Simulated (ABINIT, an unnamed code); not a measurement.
# GaS (P6_3/mmc): G0W0 on several meshes in ABINIT

Aim: the GW shift of GaS (P6_3/mmc) against the k mesh.

Main program and level: ABINIT 10.8.3; PBE and many-body steps on it, plane waves.

## Step 1: Set-up

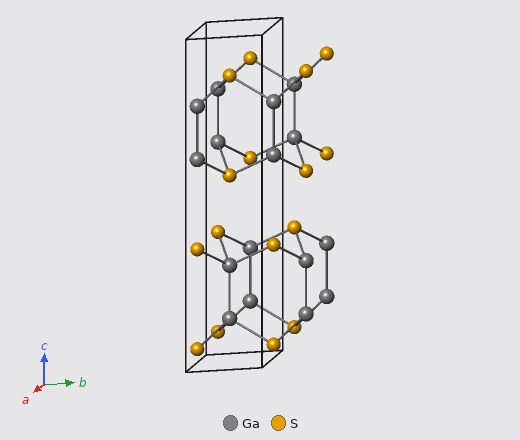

The cell as given, slightly off an axis (gallium grey, sulfur orange). 2×2×1 cells are drawn.

The cell and positions come from the Crystallography Open Database and are kept as given unless a step says otherwise.

## Step 2: Empty states on the mesh, 3×3×1 mesh, 422 bands

This step: ABINIT 10.8.3; DFT, PBE, plane waves, norm-conserving pseudopotentials.

The sums over transitions need many empty states on a uniform mesh; this step solves for them.

Input file run.abi:

```
acell 3*1.0 Angstrom
rprim 
  3.585000000019 -0.000000000004 0.000000000000
  -1.792500000006 3.104701072586 0.000000000000
  0.000000000000 0.000000000000 15.500000000000
ntypat 2
znucl 31 16
natom 8
typat 1 1 1 1 2 2 2 2
xred 
  0.333333333333 0.666666666667 0.170000000000
  0.666666666667 0.333333333333 0.670000000000
  0.333333333333 0.666666666667 0.330000000000
  0.666666666667 0.333333333333 0.830000000000
  0.333333333333 0.666666666667 0.600000000000
  0.666666666667 0.333333333333 0.100000000000
  0.333333333333 0.666666666667 0.900000000000
  0.666666666667 0.333333333333 0.400000000000
pp_dirpath "pseudos"
pseudos "Ga.upf, S.upf"
ecut 45
ngkpt 3 3 1
nshiftk 1
shiftk 0 0 0
kptopt 1
chksymbreak 0
iscf -2
irdden 1
istwfk *1
nband 422
nbdbuf 38
tolwfr 1e-09
nstep 60
prtvol 0
indata_prefix "in"
outdata_prefix "out"
tmpdata_prefix "tmp"
```

The run is started by

```
$ OMP_NUM_THREADS=2 mpirun -n 3 abinit run.abi > log
```

Numbers of over 12 decimals in the logs are rounded to 6 here.

The program printed:

```text
.Version 10.8.3 of ABINIT. v10.8.2 released Aug 2026.

 Symmetries : space group P6_3/m m c (#194); Bravais hP (primitive hexag.)
[... echo of the input left out ...]
== DATASET  1 ==================================================================
-   mpi_nproc: 3, omp_nthreads: 2 (-1 if OMP is not activated)

--- !DatasetInfo
iteration_state: {dtset: 1, }
dimensions: {natom: 8, nkpt: 3, mband: 422, nsppol: 1, nspinor: 1, nspden: 1, mpw: 16842, }
cutoff_energies: {ecut:  45.0, pawecutdg:  -1.0, }
[...]
3.28519    3.29170    3.32116    3.33800    3.33800    3.35007    3.35007    3.36910
   3.36910    3.37271    3.40890    3.41967    3.43610    3.44331    3.45932    3.45956
   3.46105    3.47237    3.47584    3.48937    3.49735    3.51707
 prteigrs : prtvol=0 or 1, do not print more k-points.

== END DATASET(S) ==============================================================
================================================================================

 -outvars: echo values of variables after computation  --------
            nband         422
             nkpt           3
          spgroup         194
 [... the other variables as echoed above ...]

 Calculation completed.
```

Run time: 6.3 min. Hardware: 3 MPI ranks of Intel Xeon 6975P-C (Granite Rapids), shared host; peak memory 0.77 GiB; 30 min of CPU time.

This step gave:

```yaml
gap: 1.644 eV
k_of_the_valence_top: 0, 0, 0
k_of_the_conduction_bottom: 0, 0, 0
least_direct_gap: 1.644 eV
k_points_computed: 3
lowest_point_of_the_top_converged_band_above_the_valence_top: 81.1659 eV
```

On this mesh the gap is 1.644 eV.

The density comes from a self-consistent run that is not shown.

## Step 3: Screening, 3×3×1 mesh, 188 bands, screening to 141.5 eV

The RPA dielectric matrix is built and inverted for each q.

This step: RPA screening on PBE, plane waves, norm-conserving pseudopotentials.

Changes to run.abi since step 2:

```diff
@@ -26,10 +26,11 @@
 chksymbreak 0
-iscf -2
-irdden 1
 istwfk *1
-nband 422
-nbdbuf 38
-tolwfr 1e-09
-nstep 60
-prtvol 0
+occopt 1
+irdwfk 1
+optdriver 3
+nband 188
+ecuteps 5.2
+inclvkb 2
+awtr 1
+symchi 1
 indata_prefix "in"
```

The run is started by

```
$ OMP_NUM_THREADS=1 mpirun -n 8 abinit run.abi > log
```

The program printed:

```text
.Version 10.8.3 of ABINIT. v10.8.2 released Aug 2026.

 Symmetries : space group P6_3/m m c (#194); Bravais hP (primitive hexag.)
[... echo of the input left out ...]
== DATASET  1 ==================================================================
-   mpi_nproc: 8, omp_nthreads: 1 (-1 if OMP is not activated)

--- !DatasetInfo
iteration_state: {dtset: 1, }
dimensions: {natom: 8, nkpt: 3, mband: 188, nsppol: 1, nspinor: 1, nspden: 1, mpw: 16842, }
cutoff_energies: {ecut:  45.0, pawecutdg:  -1.0, }
electrons: {nelect:   1.08000000E+02, charge:   0.00000000E+00, occopt:   1.00000000E+00, tsmear:   1.00000000E-02, }

 SCREENING: Calculation of the susceptibility and dielectric matrices

 Based on a program developped by R.W. Godby, V. Olevano, G. Onida, and L. Reining.
 Incorporated in ABINIT by V. Olevano, G.-M. Rignanese, and M. Torrent.
.Using double precision arithmetic ; gwpc =  8

[... cell and pseudopotentials left out ...]
--------------------------------------------------------------------------------

 ==== K-mesh for the wavefunctions ====
 Number of points in the irreducible wedge :     3
[... list of points left out ...]
 Together with 24 symmetry operations and time-reversal symmetry
 yields     9 points in the full Brillouin Zone.

 ==== Q-mesh for the screening function ====
 Number of points in the irreducible wedge :     3
[... list of points left out ...]
 Together with 24 symmetry operations and time-reversal symmetry
 yields     9 points in the full Brillouin Zone.

 setmesh: FFT mesh size selected  =    24x   24x  120
          total number of points  =        69120

 vcoul_init : cutoff-mode = AUXILIARY_FUNCTION
 q-points for optical limit:   1
     1)      0.000010    0.000020    0.000030

- screening: taking advantage of time-reversal symmetry
- Maximum band index for partially occupied states nbvw = 54
- Remaining bands to be divided among processors   nbcw = 134
- Number of bands treated by each node ~16

 Number of electrons calculated from density =  108.0000; Expected =  108.0000
 average of density, n =  0.092766
 r_s =    1.3704
 omega_plasma =   29.3798 [eV]

 calculating chi0 at frequencies [eV] :
  1    0.000000E+00    0.000000E+00
  2    0.000000E+00    2.937980E+01

--------------------------------------------------------------------------------
  q-point number  1        q = ( 0.000000, 0.000000, 0.000000) [r.l.u.]
--------------------------------------------------------------------------------
[... chi0 elements left out ...]
 For q-point:  0.000010 0.000020 0.000030
  dielectric constant =   9.6096
  dielectric constant without local fields =  11.0389

  Average fulfillment of the sum rule on Im[epsilon] for q-point    1 :     35.18  [%]
[... wings left out ...]
  q-point number  2        q = ( 0.333333, 0.000000, 0.000000) [r.l.u.]
--------------------------------------------------------------------------------
[... chi0 elements left out ...]
  Average fulfillment of the sum rule on Im[epsilon] for q-point    2 :     33.05  [%]

 [... 1 further q-points ...]
```

Wall time 94 s (8 MPI ranks); peak memory 4.3 GiB.

Numbers from this step:

```
ε∞ with local fields, on this mesh, along the program's q direction : 9.610
the same without local fields                                       : 11.04
plasma frequency                                                    : 29.38 eV
plane waves in the screening matrix                                 : 691
```

Local fields lower ε∞ by 13 %. On a Γ-centred mesh this coarse the value itself is usually too large, while a short band sum pulls it down.

## Step 4: 3×3×1

The self-energy is evaluated for the states that the input lists, and the levels follow from it, in one-shot runs by the linearised quasiparticle equation.

This step: G0W0 on PBE, plane waves, norm-conserving pseudopotentials.

Changes to run.abi since step 3:

```diff
@@ -29,8 +29,15 @@
 irdwfk 1
-optdriver 3
+optdriver 4
 nband 188
+gwcalctyp 0
+ecutsigx 45
+symsigma 1
+nkptgw 1
+kptgw 
+  0.0000000000 0.0000000000 0.0000000000
+bdgw 
+  52 56
 ecuteps 5.2
-inclvkb 2
-awtr 1
-symchi 1
+irdscr 1
+ppmodel 1
 indata_prefix "in"
```

The program printed:

```text
.Version 10.8.3 of ABINIT. v10.8.2 released Aug 2026.

 Symmetries : space group P6_3/m m c (#194); Bravais hP (primitive hexag.)
[... echo of the input left out ...]
== DATASET  1 ==================================================================
-   mpi_nproc: 8, omp_nthreads: 1 (-1 if OMP is not activated)

--- !DatasetInfo
iteration_state: {dtset: 1, }
dimensions: {natom: 8, nkpt: 3, mband: 188, nsppol: 1, nspinor: 1, nspden: 1, mpw: 16842, }
cutoff_energies: {ecut:  45.0, pawecutdg:  -1.0, }
electrons: {nelect:   1.08000000E+02, charge:   0.00000000E+00, occopt:   1.00000000E+00, tsmear:   1.00000000E-02, }

 SIGMA: Calculation of the GW corrections

 Based on a program developped by R.W. Godby, V. Olevano, G. Onida, and L. Reining.
 Incorporated in ABINIT by V. Olevano, G.-M. Rignanese, and M. Torrent.
.Using double precision arithmetic ; gwpc =  8

[... cell and pseudopotentials left out ...]
--------------------------------------------------------------------------------

 ==== K-mesh for the wavefunctions ====
 Number of points in the irreducible wedge :     3
[... list of points left out ...]
 Together with 24 symmetry operations and time-reversal symmetry
 yields     9 points in the full Brillouin Zone.

 ==== Q-mesh for screening function ====
 Number of points in the irreducible wedge :     3
[... list of points left out ...]
 Together with 24 symmetry operations and time-reversal symmetry
 yields     9 points in the full Brillouin Zone.

 vcoul_init : cutoff-mode = AUXILIARY_FUNCTION
 q-points for optical limit:   1
     1)      0.000010    0.000020    0.000030
 setmesh: FFT mesh size selected  =    36x   36x  180
          total number of points  =       233280

 Number of electrons calculated from density =  108.0000; Expected =  108.0000
 average of density, n =  0.092766
 r_s =    1.3704
 omega_plasma =   29.3798 [eV]

 === KS Band Gaps ===
  >>>> For spin  1
   Minimum direct gap =   1.6435 [eV], located at k-point      :   0.0000  0.0000  0.0000
   Fundamental gap    =   1.6435 [eV], Top of valence bands at :   0.0000  0.0000  0.0000
                                       Bottom of conduction at :   0.0000  0.0000  0.0000
 SIGMA fundamental parameters:
 PLASMON POLE MODEL  1
 number of plane-waves for SigmaX                16751
 number of plane-waves for SigmaC and W            691
 number of plane-waves for wavefunctions         16751
 number of bands                                   188
 number of independent spin polarizations            1
 number of spinorial components                      1
 number of k-points in IBZ                           3
 number of q-points in IBZ                           3
 number of symmetry operations                      24
 number of k-points in BZ                            9
 number of q-points in BZ                            9
 number of frequencies for dSigma/dE                 9
 frequency step for dSigma/dE [eV]                0.25
 number of omega for Sigma on real axis              0
 max omega for Sigma on real axis  [eV]           0.00
 zcut for avoiding poles [eV]                     0.10

 EPSILON^-1 parameters (SCR file):
 dimension of the eps^-1 matrix on file            691
 dimension of the eps^-1 matrix used               691
 number of plane-waves for wavefunctions         16751
 number of bands                                   188
 number of q-points in IBZ                           3
 number of frequencies                               2
 number of real frequencies                          1
 number of imag frequencies                          1

 matrix elements of self-energy operator (all in [eV])

 Perturbative Calculation

--- !SelfEnergy_ee
iteration_state: {dtset: 1, }
kpoint     : [   0.000,    0.000,    0.000, ]
spin       : 1
KS_gap     :    1.644
QP_gap     :    2.766
Delta_QP_KS:    1.123
data: !SigmaeeData |
     Band     E0 <VxcDFT>   SigX SigC(E0)      Z dSigC/dE  Sig(E)    E-E0       E
       52   3.102 -14.314 -17.624   2.651   0.775  -0.290 -14.825  -0.511   2.592
       53   3.102 -14.314 -17.624   2.651   0.775  -0.290 -14.825  -0.511   2.592
       54   4.527 -13.446 -15.736   1.734   0.783  -0.278 -13.882  -0.436   4.091
       55   6.170 -12.608  -8.033  -3.712   0.797  -0.255 -11.920   0.687   6.857
       56   6.872 -12.992  -8.247  -3.785   0.792  -0.263 -12.232   0.760   7.632

== END DATASET(S) ==============================================================
================================================================================

 -outvars: echo values of variables after computation  --------
           etotal      0.0000000000E+00
            nband         188
             nkpt           3
          spgroup         194
 [... the other variables as echoed above ...]

 Calculation completed.
```

The job ended after 14 s (8 MPI ranks; peak memory 2.9 GiB; 1.8 min of CPU time).

This step gave:

```
G0W0 gap on the points computed              : 2.766 eV
starting gap on the mesh                     : 1.644 eV
k of the valence top                         : 0, 0, 0
k of the conduction bottom                   : 0, 0, 0
Z at the valence top                         : 0.783
Z at the conduction bottom                   : 0.797
least direct G0W0 gap on the computed points : 2.766 eV
```

The gap on the mesh goes from 1.64 eV to 2.77 eV, a correction of +1.12 eV.

## Step 5: Empty states on the mesh, 6×6×1 mesh, 206 bands

This step: DFT, PBE, plane waves, norm-conserving pseudopotentials.

Changes to run.abi since step 4:

```diff
@@ -21,3 +21,3 @@
 ecut 45
-ngkpt 3 3 1
+ngkpt 6 6 1
 nshiftk 1
@@ -26,18 +26,10 @@
 chksymbreak 0
+iscf -2
+irdden 1
 istwfk *1
-occopt 1
-irdwfk 1
-optdriver 4
-nband 188
-gwcalctyp 0
-ecutsigx 45
-symsigma 1
-nkptgw 1
-kptgw 
-  0.0000000000 0.0000000000 0.0000000000
-bdgw 
-  52 56
-ecuteps 5.2
-irdscr 1
-ppmodel 1
+nband 206
+nbdbuf 18
+tolwfr 1e-09
+nstep 60
+prtvol 0
 indata_prefix "in"
```

The run is started by

```
$ OMP_NUM_THREADS=1 mpirun -n 7 abinit run.abi > log
```

The program printed:

```text
.Version 10.8.3 of ABINIT. v10.8.2 released Aug 2026.

 Symmetries : space group P6_3/m m c (#194); Bravais hP (primitive hexag.)
[... echo of the input left out ...]
== DATASET  1 ==================================================================
-   mpi_nproc: 7, omp_nthreads: 1 (-1 if OMP is not activated)

--- !DatasetInfo
iteration_state: {dtset: 1, }
dimensions: {natom: 8, nkpt: 7, mband: 206, nsppol: 1, nspinor: 1, nspden: 1, mpw: 16842, }
cutoff_energies: {ecut:  45.0, pawecutdg:  -1.0, }
[...]
1.75090    1.75090    1.76553    1.76553    1.77523    1.77523    1.79155    1.79303
   1.79695    1.79695    1.79907    1.79907    1.83739    1.85418    1.85435    1.86654
   1.88678    1.88679    1.92451    1.92647    1.92740    1.93697
 prteigrs : prtvol=0 or 1, do not print more k-points.

== END DATASET(S) ==============================================================
================================================================================

 -outvars: echo values of variables after computation  --------
            nband         206
             nkpt           7
          spgroup         194
 [... the other variables as echoed above ...]

 Calculation completed.
```

It took 3.1 min on 7 MPI ranks; peak memory 1.2 GiB; 22 min of CPU time.

Numbers from this step:

```yaml
gap: 1.582 eV
k_of_the_valence_top: 0, 0, 0
k_of_the_conduction_bottom: 0.5, 0, 0
least_direct_gap: 1.644 eV
k_points_computed: 7
lowest_point_of_the_top_converged_band_above_the_valence_top: 41.53 eV
```

On this mesh the gap is 1.582 eV.

## Step 6: Screening, 6×6×1 mesh, 188 bands, screening to 141.5 eV

This step: RPA screening on PBE, plane waves, norm-conserving pseudopotentials.

Changes to run.abi since step 5:

```diff
@@ -26,10 +26,11 @@
 chksymbreak 0
-iscf -2
-irdden 1
 istwfk *1
-nband 206
-nbdbuf 18
-tolwfr 1e-09
-nstep 60
-prtvol 0
+occopt 1
+irdwfk 1
+optdriver 3
+nband 188
+ecuteps 5.2
+inclvkb 2
+awtr 1
+symchi 1
 indata_prefix "in"
```

The run is started by

```
$ OMP_NUM_THREADS=1 mpirun -n 8 abinit run.abi > log
```

The program printed:

```text
.Version 10.8.3 of ABINIT. v10.8.2 released Aug 2026.

 Symmetries : space group P6_3/m m c (#194); Bravais hP (primitive hexag.)
[... echo of the input left out ...]
== DATASET  1 ==================================================================
-   mpi_nproc: 8, omp_nthreads: 1 (-1 if OMP is not activated)

--- !DatasetInfo
iteration_state: {dtset: 1, }
dimensions: {natom: 8, nkpt: 7, mband: 188, nsppol: 1, nspinor: 1, nspden: 1, mpw: 16842, }
cutoff_energies: {ecut:  45.0, pawecutdg:  -1.0, }
electrons: {nelect:   1.08000000E+02, charge:   0.00000000E+00, occopt:   1.00000000E+00, tsmear:   1.00000000E-02, }

 SCREENING: Calculation of the susceptibility and dielectric matrices

 Based on a program developped by R.W. Godby, V. Olevano, G. Onida, and L. Reining.
 Incorporated in ABINIT by V. Olevano, G.-M. Rignanese, and M. Torrent.
.Using double precision arithmetic ; gwpc =  8

[... cell and pseudopotentials left out ...]
--------------------------------------------------------------------------------

 ==== K-mesh for the wavefunctions ====
 Number of points in the irreducible wedge :     7
[... list of points left out ...]
 Together with 24 symmetry operations and time-reversal symmetry
 yields    36 points in the full Brillouin Zone.

 ==== Q-mesh for the screening function ====
 Number of points in the irreducible wedge :     7
[... list of points left out ...]
 Together with 24 symmetry operations and time-reversal symmetry
 yields    36 points in the full Brillouin Zone.

 setmesh: FFT mesh size selected  =    24x   24x  120
          total number of points  =        69120

 vcoul_init : cutoff-mode = AUXILIARY_FUNCTION
 q-points for optical limit:   1
     1)      0.000010    0.000020    0.000030

- screening: taking advantage of time-reversal symmetry
- Maximum band index for partially occupied states nbvw = 54
- Remaining bands to be divided among processors   nbcw = 134
- Number of bands treated by each node ~16

 Number of electrons calculated from density =  108.0000; Expected =  108.0000
 average of density, n =  0.092766
 r_s =    1.3704
 omega_plasma =   29.3798 [eV]

 calculating chi0 at frequencies [eV] :
  1    0.000000E+00    0.000000E+00
  2    0.000000E+00    2.937980E+01

--------------------------------------------------------------------------------
  q-point number  1        q = ( 0.000000, 0.000000, 0.000000) [r.l.u.]
--------------------------------------------------------------------------------
[... chi0 elements left out ...]
 For q-point:  0.000010 0.000020 0.000030
  dielectric constant =   6.7452
  dielectric constant without local fields =   7.8735

  Average fulfillment of the sum rule on Im[epsilon] for q-point    1 :     35.18  [%]
[... wings left out ...]
  q-point number  2        q = ( 0.166667, 0.000000, 0.000000) [r.l.u.]
--------------------------------------------------------------------------------
[... chi0 elements left out ...]
  Average fulfillment of the sum rule on Im[epsilon] for q-point    2 :     35.86  [%]

 [... 5 further q-points ...]
```

It took 6 min on 8 MPI ranks; peak memory 7.4 GiB; 48 min of CPU time.

Numbers from this step:

```
ε∞ with local fields, on this mesh, along the program's q direction : 6.745
the same without local fields                                       : 7.873
plasma frequency                                                    : 29.38 eV
plane waves in the screening matrix                                 : 691
```

[end of part 1 of 2]

[Paths, hosts, dates, memory and timing lines, banners, echoed tables and standing remarks are left out of the program output.]

[Logs are printed without paths, hosts, clocks, repeated set-up lines and the standing remarks that a program may print on its own settings, such as how far it seeks lower states.]

[Runs of the session that timed out or met a known fault of the program may be left out.]

[Hosts, paths, dates, database ids (printed as entryN), source tags and the programs' standing remarks are cut or masked in the printed files.]

[G0W0 gaps are taken among the corrected bands and points alone; a level outside them can change the order at an edge.]

[Where the unnamed code stands beside ABINIT at settings called matched, ABINIT's density can come from a denser mesh and the files from another edition; pairs whose starting gaps differed by over 0.03 eV were left out, so agreement reads better than it is.]
